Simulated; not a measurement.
# Phonons of diamond

Diamond (C, space group Fd3̄m, No. 227); a = 3.532 Å. The plot shows phonons computed with LDA from force constants that density-functional perturbation theory gave on 6 × 6 × 6 wavevectors (a plane-wave cutoff of 420 eV and 12 × 12 × 12 k-points), at the computed lattice constants. The density of states beside it is slightly smoothed.

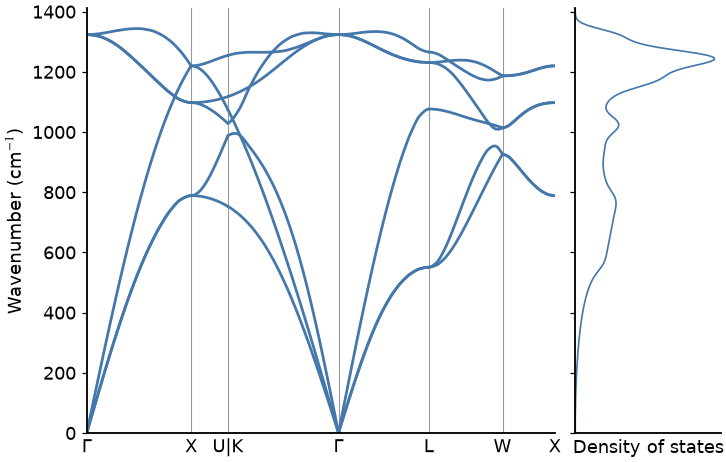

The top of the dispersion is 1343 cm⁻¹, reached between Γ and X, about 50 % of the way from Γ. Half of the modes lie below 1066 cm⁻¹, and the density of states is highest near 1240 cm⁻¹. The slopes of the acoustic branches next to Γ give speeds of sound towards X of 12.6 km/s for the two transverse waves and 17.4 km/s for the longitudinal one. With these modes the heat capacity at 300 K is 25 % of the Dulong–Petit value. The zero-point energy comes to 184 meV per atom.

Run time: 26 s on 8 threads of Arm Neoverse V2, shared host (DFPT phonons, LDA, C, 2 atoms, k-mesh 12×12×12, cutoff 420 eV, q-mesh 6×6×6).
